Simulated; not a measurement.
# ScF3 (R-3c): the host for defect calculations

Aim: the runs on the perfect crystal ScF3 (R-3c) that a defect calculation needs first.

Program: an electronic-structure code. Level of theory: plane-wave PAW DFT, LDA; relaxation of the host's cell and atoms, in the first sound run; inputs show where later runs differ. Results are calculated unless marked as measured.

## Step 1: Starting point

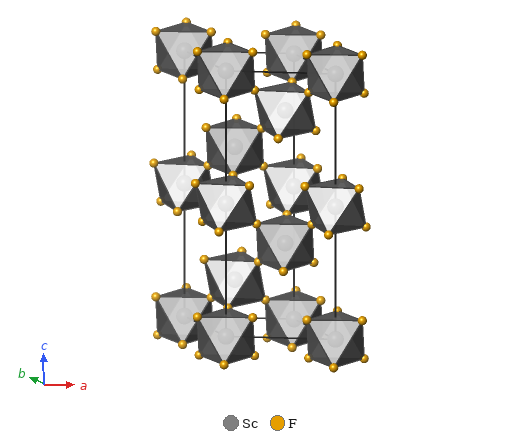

The starting structure, seen slightly off an axis (scandium grey, fluorine orange). This picture shows the conventional cell, with its axes. Some periodic images of atoms are drawn too.

## Step 2: Host cell relaxation

Lattice and positions are set free, within the symmetry that the program keeps.

cell/input.yaml reads:

```yaml
crystal:
  lattice:
    - [2.8514083, 1.6462614, 4.6533579]
    - [-2.8514083, 1.6462614, 4.6533579]
    - [0.0, -3.2925227, 4.6533579]
  atoms:
    - { symbol: Sc, position: [0.5, 0.5, 0.5] }
    - { symbol: Sc, position: [1.0, 0.0, 1.0] }
    - { symbol: F, position: [0.72658453, 0.25, 0.77341547] }
    - { symbol: F, position: [0.25, 0.77341547, 0.72658453] }
    - { symbol: F, position: [0.77341547, 0.72658453, 0.25] }
    - { symbol: F, position: [0.27341547, 0.75, 0.22658453] }
    - { symbol: F, position: [0.75, 0.22658453, 0.27341547] }
    - { symbol: F, position: [0.22658453, 0.27341547, 0.75] }
basis:
  ecutwfc: 420
  xc_grid: 2
hamiltonian:
  xc: lda
kpoints:
  mp_grid: { grid: [6, 6, 6] }
scf:
  occupations: { method: fixed }
  max_iter: 100
relax:
  f_tol: 0.005
  max_steps: 60
  cell: {}
output:
  forces: true
  stress: true
checkpoint:
  write: "../cell.run"
  compress: false
  write_wavefunctions: false
  write_every: 100000
```

Run with:

```sh
$ dft run input.yaml --threads 4 --pin off --max-ram 7536MiB --backend cpu --events-out ev --progress --plain --runs-dir out
```

Numbers of over 12 decimals in the logs are rounded to 6 here.

Log:

```text
[... repeated set-up lines and file paths are left out, and long positions are rounded to six places ...]
Engine: dft, x86_64-unknown-linux-gnu
Pseudopotentials: kind: paw
Pseudopotential: Sc, paw, valence charge 11, recommended cutoff 420 eV (normal), Sc.paw
Pseudopotential: F, paw, valence charge 7, recommended cutoff 420 eV (normal), F.paw
Functional definition: SPW92
  exchange = slater_x
  correlation = pw_c
Crystal: 8 atoms, lattice volume = 131.062 Å³
Basis set: ecut = 420 eV, 2637 PW (Γ), exchange–correlation on 80×80×80 points (8 copies of the dense FFT grid, shifted against one another)
Bands: 40, of which v1, the nominal top of the filled ones, is band 32 counted from 1 (31 counted from 0)
Symmetry: 12 space group operations
Space group: R-3c (ITA 167), of the structure as read, at distance tolerance 5.1e-5 Å
k-points: 32 of 216
Non-local potential: Sc, projectors of the file, l = 0: 3, l = 1: 2, l = 2: 3, l = 3: 1
Non-local potential: F, projectors of the file, l = 0: 2, l = 1: 2, l = 2: 1
PAW form: soft (Blöchl's): semilocal exchange-correlation on the pseudo side does not see the compensation charge
PAW frozen core: Sc, regenerated for the run's functional, and the local potential with it (the file was generated under x = pbe(κ = 0.804, μ = 0.219515), c = pbe(β = 0.066725))
PAW frozen core: F, regenerated for the run's functional, and the local potential with it (the file was generated under x = pbe(κ = 0.804, μ = 0.219515), c = pbe(β = 0.066725))
PAW one-centre angular grid: Sc, 590 points (default); XC on 64 Gauss nodes
PAW one-centre angular grid: F, 110 points (default); XC on 64 Gauss nodes
Initial density: superposition of atomic densities (neutral atoms: chi_scale 0, normalization atom), corrected by the library's trained network
Initial wavefunctions: pseudopotential atomic-orbital guess
Functional: x = slater, c = lda
SCF iter   1: F=—  HF=-8955.590150 eV  |F-HF|=—  |Δ(HF+E_count)|=         —  Δρ=1.80e-2  dr2=3.07e-1  ethr=1.77e-3  ⟨swp⟩=3.0  Hψ=4455  notcnv=0  defer=93
preconditioner: auto → Resta (q_TF=auto, 2.421 Å⁻¹)  ε∞=3.3  [insulator: Δε(μ)=5.834 eV  Ē_g=16.702 eV  n_scr=26 (ndim 8)  ℏωp=25.1 eV  f_vac=0.294  ε∞_Penn≈3.3]
SCF iter   2: F=—  HF=-8955.512386 eV  |F-HF|=—  |Δ(HF+E_count)|=   7.78e-2  Δρ=6.00e-3  dr2=1.93e-2  ethr=4.80e-4  ⟨swp⟩=2.0  Hψ=2237  notcnv=0  defer=151
SCF iter   3: F=—  HF=-8955.506739 eV  |F-HF|=—  |Δ(HF+E_count)|=   5.65e-3  Δρ=1.90e-3  dr2=2.74e-3  ethr=3.02e-5  ⟨swp⟩=2.0  Hψ=1918  notcnv=0  defer=136
automatic band count: iteration 3 solves 39 bands in place of 40: the levels show a gap, and the empty bands left out lie too high to hold charge; the band table lists the bands solved (type scf.n_extra_bands for more)
SCF iter   4: F=—  HF=-8955.505939 eV  |F-HF|=—  |Δ(HF+E_count)|=   8.01e-4  Δρ=3.15e-4  dr2=1.06e-4  ethr=4.28e-6  ⟨swp⟩=2.0  Hψ=2259  notcnv=0  defer=149
SCF iter   5: F=—  HF=-8955.505934 eV  |F-HF|=—  |Δ(HF+E_count)|=   4.86e-6  Δρ=4.13e-5  dr2=2.87e-6  ethr=1.65e-7  ⟨swp⟩=2.0  Hψ=1987  notcnv=0  defer=26
SCF iter   6: F=—  HF=-8955.505937 eV  |F-HF|=—  |Δ(HF+E_count)|=   2.94e-6  Δρ=1.38e-5  dr2=3.26e-7  ethr=4.49e-9  ⟨swp⟩=3.0  Hψ=2466  notcnv=0  defer=24
SCF iter   7: F=-8955.505937 eV  HF=-8955.505937 eV  |F-HF|=4.63e-8  |Δ(HF+E_count)|=   3.07e-7  Δρ=3.12e-6  dr2=1.69e-8  ethr=1.56e-10  ⟨swp⟩=4.0  Hψ=3887  notcnv=0
SCF 1 converged in 7 iterations: F = -8955.505937 eV  dr2 = 1.69e-8
  greatest PAW one-centre occupation: 0.998 electrons in one spin orbital (limit 2), on the Sc atom at site 1 (counted from 0), in its partial waves of l = 0
relax step   1: F+E_penalty+E_count = -8955.50593695 eV  Δ(F+E_penalty+E_count) = +0.000e0 eV  max|allowed force component| = 6.169e-2 eV/Å  Δτ_max = 0.0000 Å  P = -4.842 GPa  Ω = 131.062 Å³  (7 SCF iters, dr2 threshold 1.00e-7 eV, accepted)
[... the SCF cycles and remarks between the steps are left out from here to the last step ...]
relax step   2: F+E_penalty+E_count = -8955.61578333 eV  Δ(F+E_penalty+E_count) = -1.098e-1 eV  max|allowed force component| = 1.882e-2 eV/Å  Δτ_max = 0.0005 Å  P = -1.308 GPa  Ω = 126.543 Å³  energy of the carried Pulay correction = +2.155e-2 eV  (6 SCF iters, dr2 threshold 8.00e-7 eV, accepted)
relax step   3: F+E_penalty+E_count = -8955.62973840 eV  Δ(F+E_penalty+E_count) = -1.396e-2 eV  max|allowed force component| = 2.086e-3 eV/Å  Δτ_max = 0.0011 Å  P = +0.085 GPa  Ω = 124.958 Å³  energy of the carried Pulay correction = +2.929e-2 eV  (6 SCF iters, dr2 threshold 8.00e-7 eV, accepted)
relax step   4: F+E_penalty+E_count = -8955.62874600 eV  Δ(F+E_penalty+E_count) = +9.924e-4 eV  max|allowed force component| = 2.152e-3 eV/Å  Δτ_max = 0.0212 Å  P = +0.035 GPa  Ω = 125.231 Å³  energy of the carried Pulay correction = +2.795e-2 eV  (6 SCF iters, dr2 threshold 2.34e-8 eV, accepted)
relax step   5: F+E_penalty+E_count = -8955.62432073 eV  Δ(F+E_penalty+E_count) = +4.425e-3 eV  max|allowed force component| = 1.450e-3 eV/Å  Δτ_max = 0.0835 Å  P = -0.369 GPa  Ω = 126.175 Å³  energy of the carried Pulay correction = +2.334e-2 eV  (7 SCF iters, dr2 threshold 1.07e-8 eV, accepted)
relax step   6: F+E_penalty+E_count = -8955.62728334 eV  Δ(F+E_penalty+E_count) = -2.963e-3 eV  max|allowed force component| = 1.312e-3 eV/Å  Δτ_max = 0.0362 Å  P = -0.014 GPa  Ω = 125.634 Å³  energy of the carried Pulay correction = +2.598e-2 eV  (6 SCF iters, dr2 threshold 3.81e-7 eV, accepted)
relax step   7: F+E_penalty+E_count = -8955.62687488 eV  Δ(F+E_penalty+E_count) = +4.085e-4 eV  max|allowed force component| = 1.033e-3 eV/Å  Δτ_max = 0.0171 Å  P = -0.036 GPa  Ω = 125.738 Å³  energy of the carried Pulay correction = +2.547e-2 eV  (8 SCF iters, accepted)
relax step   8: F+E_penalty+E_count = -8955.62621389 eV  Δ(F+E_penalty+E_count) = +6.610e-4 eV  max|allowed force component| = 3.291e-4 eV/Å  Δτ_max = 0.0343 Å  P = -0.096 GPa  Ω = 125.891 Å³  energy of the carried Pulay correction = +2.472e-2 eV  (8 SCF iters, accepted)
relax step   9: F+E_penalty+E_count = -8955.62682875 eV  Δ(F+E_penalty+E_count) = -6.149e-4 eV  max|allowed force component| = 1.295e-4 eV/Å  Δτ_max = 0.0047 Å  P = +0.014 GPa  Ω = 125.771 Å³  energy of the carried Pulay correction = +2.531e-2 eV  (5 SCF iters, dr2 threshold 2.41e-8 eV, accepted)
relax step  10: F+E_penalty+E_count = -8955.60748865 eV  Δ(F+E_penalty+E_count) = +1.934e-2 eV  max|allowed force component| = 1.190e-4 eV/Å  Δτ_max = 0.0000 Å  P = -0.305 GPa  Ω = 125.771 Å³  stress off target by 3.16e-1 GPa  SCF on the basis re-selected at this cell (its energy is not comparable with the rows above)  (6 SCF iters)
relax step  11: F+E_penalty+E_count = -8955.60965286 eV  Δ(F+E_penalty+E_count) = -2.164e-3 eV  max|allowed force component| = 3.221e-4 eV/Å  Δτ_max = 0.0112 Å  P = +0.033 GPa  Ω = 125.376 Å³  energy of the carried Pulay correction = +1.883e-3 eV  (6 SCF iters, dr2 threshold 2.49e-7 eV, accepted)
relax step  12: F+E_penalty+E_count = -8955.60971385 eV  Δ(F+E_penalty+E_count) = -6.098e-5 eV  max|allowed force component| = 3.259e-4 eV/Å  Δτ_max = 0.0063 Å  P = +0.021 GPa  Ω = 125.378 Å³  energy of the carried Pulay correction = +1.877e-3 eV  (5 SCF iters, dr2 threshold 1.14e-8 eV, accepted)
relax step  13: F+E_penalty+E_count = -8955.60970305 eV  Δ(F+E_penalty+E_count) = +1.080e-5 eV  max|allowed force component| = 3.580e-4 eV/Å  Δτ_max = 0.0139 Å  P = -0.021 GPa  Ω = 125.388 Å³  energy of the carried Pulay correction = +1.832e-3 eV  (7 SCF iters, accepted)
iter 1 solved again at ethr=8.09e-10 eV; its pass at ethr=3.10e-3 eV (dr2=5.18e-7 eV) is discarded
SCF iter   1: F=—  HF=-8955.607489 eV  |F-HF|=—  |Δ(HF+E_count)|=         —  Δρ=4.67e-5  dr2=4.02e-7  ethr=8.09e-10  ⟨swp⟩=3.8  Hψ=8270  notcnv=0  defer=184
SCF iter   2: F=—  HF=-8955.607489 eV  |F-HF|=—  |Δ(HF+E_count)|=   8.13e-8  Δρ=1.98e-5  dr2=1.17e-7  ethr=6.29e-10  ⟨swp⟩=2.0  Hψ=1992  notcnv=0  defer=184
SCF iter   3: F=—  HF=-8955.607489 eV  |F-HF|=—  |Δ(HF+E_count)|=   8.42e-9  Δρ=9.30e-6  dr2=1.30e-8  ethr=1.83e-10  ⟨swp⟩=2.3  Hψ=1707  notcnv=0  defer=184
SCF iter   4: F=-8955.607489 eV  HF=-8955.607489 eV  |F-HF|=3.64e-12  |Δ(HF+E_count)|=  4.66e-10  Δρ=3.52e-7  dr2=5.61e-11  ethr=1.00e-12  ⟨swp⟩=3.0  Hψ=5283  notcnv=0
SCF 14 converged in 4 iterations: F = -8955.607489 eV  dr2 = 5.61e-11
relax step  14: F+E_penalty+E_count = -8955.60748864 eV  Δ(F+E_penalty+E_count) = +2.214e-3 eV  max|allowed force component| = 3.803e-4 eV/Å  Δτ_max = 0.0000 Å  P = -0.038 GPa  Ω = 125.388 Å³  stress off target by 4.43e-2 GPa  SCF on the basis re-selected at this cell (its energy is not comparable with the rows above)  (4 SCF iters)
basis re-selected at this cell: Δ(F+E_penalty+E_count) = +2.214e-3 eV, ΔP = -0.017 GPa vs the last step (what re-selecting the basis moved, of the pressure what is left beyond the Pulay correction that the steps carried, after the strain that the cell walked [...]
SCF converged after 4 iterations
Free energy (F): -8955.607489 eV
Harris-Foulkes:  -8955.607489 eV  (|F-HF|=3.64e-12)
Internal energy: -8955.607489 eV  (E = F + TS)
E sigma→0 (E₀):  -8955.607489 eV
Fermi energy:    -0.377131 eV
--- Per-component energies (eV) ---
  E_band       = -778.294843
  E_kinetic    = 1756.975841
  E_local      = -6690.572046  (includes V_loc(G=0)·N_el)
  E_nonlocal   = 615.461770
  E_hartree    = 2517.931180
  E_xc         = -676.023403
  E_vxc        = -865.286930  (∫ρ·V_xc dr)
  E_paw        = -2941.866184  (= ΣΔE_a)
  E_vpaw       = -630.747525  (= ΣTr[D̂ρ^β])
  E_aug_tail   = 0.012182  (compensation charges beyond the density's cutoff)
  E_ewald      = -3538.816184
  E_core_change = 1.289356  (= ΣΔE_core)
  E_smearing   = -0.000000  (= −TS)
  E_closure    = 0.000000  (closes the sum)
  Σ components = -8955.607489   (vs F -8955.607489, Δ=0.00e0)
--- Forces (eV/Å), atoms counted from 1 ---
  atom   1  Sc     0.00000000     0.00000000     0.00000000
  atom   2  Sc     0.00000000     0.00000000    -0.00000000
  atom   3  F     -0.00019013    -0.00032932     0.00000000
  atom   4  F     -0.00019013     0.00032932    -0.00000000
  atom   5  F      0.00038027     0.00000000     0.00000000
  atom   6  F      0.00019013     0.00032932    -0.00000000
  atom   7  F      0.00019013    -0.00032932     0.00000000
  atom   8  F     -0.00038027     0.00000000     0.00000000
  max |Σ_I F_I| component: 1.08e-19 eV/Å
--- Stress (GPa, compression-positive) ---
       -0.044253       0.000000      -0.000000
        0.000000      -0.044253       0.000000
       -0.000000       0.000000      -0.024335
  P = ⅓ Tr σ = -0.0376 GPa (-0.376 kbar)
--- Relaxed structure (12 steps of the walk, 12 accepted, 2 SCFs on fresh bases) ---
  F+E_penalty+E_count = -8955.60748864 eV   max|allowed force component| = 3.803e-4 eV/Å   (the final SCF, on the basis selected at the relaxed cell)
  cell:  # Å, volume = 125.3875 Å³
    - [2.809317, 1.621960, 4.586297]
    - [-2.809317, 1.621960, 4.586297]
    - [0, -3.243920, 4.586297]
  atoms:
    - { symbol: Sc, position: [0.500000, 0.500000, 0.500000] }
    - { symbol: Sc, position: [1.0, 0.0, 1.0] }
    - { symbol: F, position: [0.743193, 0.250000, 0.756807] }
    - { symbol: F, position: [0.250000, 0.756807, 0.743193] }
    - { symbol: F, position: [0.756807, 0.743193, 0.250000] }
    - { symbol: F, position: [0.256807, 0.75, 0.243193] }
    - { symbol: F, position: [0.750000, 0.243193, 0.256807] }
    - { symbol: F, position: [0.243193, 0.256807, 0.750000] }
```

It took 17 s on 4 threads of Intel Xeon 6975P-C (Granite Rapids), shared host; peak memory 0.59 GiB.

Step by step:

| step | energy less that of the first step (eV) | largest force component (eV/Å) | pressure (GPa) | volume (Å³) |
| --- | --- | --- | --- | --- |
| 1 | 0.0000 | 0.0617 | -4.84 | 131.06 |
| 2 | -0.1098 | 0.0188 | -1.31 | 126.54 |
| 3 | -0.1238 | 0.0021 | 0.09 | 124.96 |
| 4 | -0.1228 | 0.0022 | 0.03 | 125.23 |
| 5 | -0.1184 | 0.0014 | -0.37 | 126.18 |
| 6 | -0.1213 | 0.0013 | -0.01 | 125.63 |
| 7 | -0.1209 | 0.0010 | -0.04 | 125.74 |
| 8 | -0.1203 | 0.0003 | -0.10 | 125.89 |
| 9 | -0.1209 | 0.0001 | 0.01 | 125.77 |
| 10 | -0.1016 | 0.0001 | -0.31 | 125.77 |
| 11 | -0.1037 | 0.0003 | 0.03 | 125.38 |
| 12 | -0.1038 | 0.0003 | 0.02 | 125.38 |
| 13 | -0.1038 | 0.0004 | -0.02 | 125.39 |
| 14* | -0.1016 | 0.0004 | -0.04 | 125.39 |

Relaxation steps marked * repeat the geometry before them on a plane-wave basis chosen anew for their cell, so energy and pressure can jump there. The log counts 2 steps on a newly chosen plane-wave basis, not all of them marked here; energy and pressure can jump at such steps.

Forces are held to the 12 operations that the run works with; a distortion that breaks them can't arise in this run.

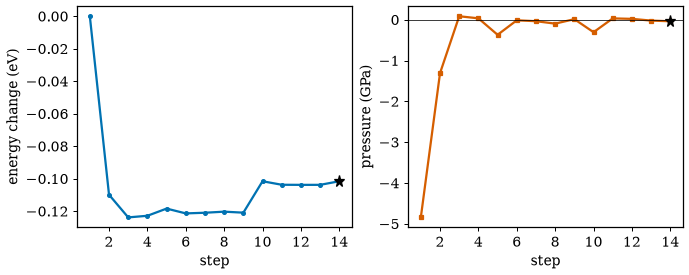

Energy and pressure along the relaxation. Stars mark steps on a basis chosen anew.

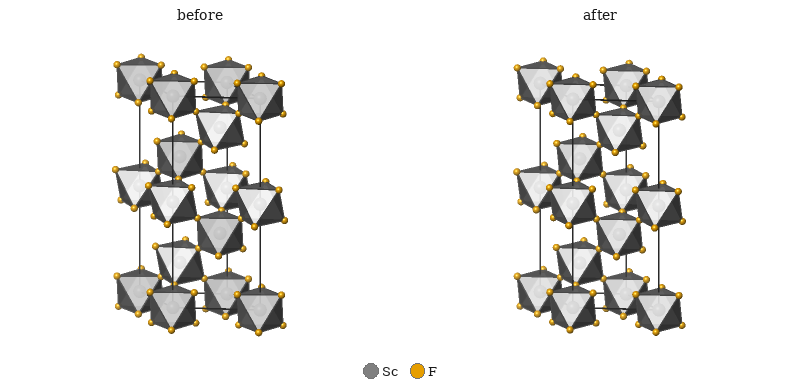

Before and after, at one scale.

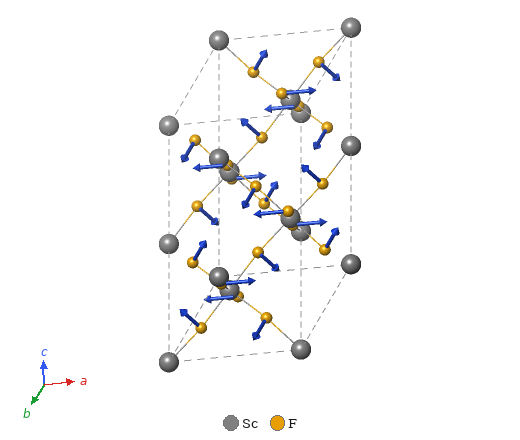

Displacements in the relaxation, exaggerated, measured against the changing cell; the longest in the cell stands for 0.09 Å. Bonds to atoms that aren't drawn are left out. Some periodic images of atoms are drawn too.

| conventional cell, symmetrised | before | after | change |
| --- | --- | --- | --- |
| a (Å) | 5.703 | 5.619 | -1.5 % |
| b (Å) | 5.703 | 5.619 | -1.5 % |
| c (Å) | 13.960 | 13.759 | -1.4 % |
| volume (Å³/atom) | 16.38 | 15.67 | -4.3 % |

The atoms that moved most (Å, as changes of fractional coordinates times the final cell):

| atom | dx | dy | dz | length |
| --- | --- | --- | --- | --- |
| F8 | 0.093 | 0.000 | 0.000 | 0.093 |
| F4 | 0.047 | -0.081 | 0.000 | 0.093 |
| F5 | -0.093 | 0.000 | 0.000 | 0.093 |
| F6 | -0.047 | -0.081 | 0.000 | 0.093 |
| F7 | -0.047 | 0.081 | 0.000 | 0.093 |
| F3 | 0.047 | 0.081 | 0.000 | 0.093 |

This step gave:

| Property | Result |
| --- | --- |
| pressure | -0.03761 GPa |

The relaxation ends with a largest force component of 3.8e-4 eV/Å and a pressure of -0.04 GPa.

## Step 3: Primitive cell on a dense mesh

A dense mesh gives the host's converged energy, against which the supercell's sampling is tested.

This step: plane-wave PAW DFT, LDA; single point of the host's primitive cell on a dense mesh.

dense/input.yaml reads:

```yaml
crystal:
  lattice:
    - [2.8093170127, 1.6219599499, 4.5862968805]
    - [-2.8093170127, 1.6219599499, 4.5862968805]
    - [0.0, -3.2439198506, 4.5862968979]
  atoms:
    - { symbol: Sc, position: [0.5, 0.5, 0.5] }
    - { symbol: Sc, position: [1.0, 0.0, 1.0] }
    - { symbol: F, position: [0.7431930244, 0.25, 0.7568069756] }
    - { symbol: F, position: [0.25, 0.7568069756, 0.7431930244] }
    - { symbol: F, position: [0.7568069756, 0.7431930244, 0.25] }
    - { symbol: F, position: [0.2568069756, 0.75, 0.2431930244] }
    - { symbol: F, position: [0.75, 0.2431930244, 0.2568069756] }
    - { symbol: F, position: [0.2431930244, 0.2568069756, 0.75] }
basis:
  ecutwfc: 420
  xc_grid: 2
hamiltonian:
  xc: lda
kpoints:
  mp_grid: { grid: [6, 6, 6] }
scf:
  occupations: { method: fermi_dirac, width: 0.01 }
  max_iter: 80
```

Log:

```text
[...]
Crystal: 8 atoms, lattice volume = 125.388 Å³
Basis set: ecut = 420 eV, 2445 PW (Γ), exchange–correlation on 80×80×80 points (8 copies of the dense FFT grid, shifted against one another)
Bands: 40, of which v1, the nominal top of the filled ones, is band 32 counted from 1 (31 counted from 0)
Symmetry: 12 space group operations
[...]
k-points: 32 of 216
[...]
SCF iter   1: F=—  HF=-8955.692156 eV  |F-HF|=—  |Δ(HF+E_count)|=         —  Δρ=1.84e-2  dr2=3.04e-1  ethr=1.77e-3  ⟨swp⟩=5.1  Hψ=4912  notcnv=0
[...]
SCF iter   7: F=-8955.607489 eV  HF=-8955.607489 eV  |F-HF|=3.78e-8  |Δ(HF+E_count)|=   2.56e-7  Δρ=3.13e-6  dr2=1.42e-8  ethr=1.96e-10  ⟨swp⟩=2.1  Hψ=2405  notcnv=0
SCF 1 converged in 7 iterations: F = -8955.607489 eV  dr2 = 1.42e-8
[...]
SCF converged after 7 iterations
Free energy (F): -8955.607489 eV
[...]
Internal energy: -8955.607489 eV  (E = F + TS)
E sigma→0 (E₀):  -8955.607489 eV
Fermi energy:    2.809622 eV
[...]
```

The job ended after 0.92 s (4 threads; peak memory 0.54 GiB; 3.1 s of CPU time).

The column dr2 measures how far the density is from self-consistency, as an energy; F and HF (Harris–Foulkes) agree once it is small.

[end of part 1 of 3]

[Logs are printed without paths, hosts, clocks, repeated set-up lines and the standing remarks that a program may print on its own settings, such as how far it seeks lower states.]

[Hosts, paths, dates, database ids (printed as entryN), source tags and the programs' standing remarks are cut or masked in the printed files.]

[Runs of the host that timed out are not shown.]

[For some hosts the program warned that the k-mesh of the response run may be too coarse for force constants and the static dielectric constant; such warnings are not always shown.]
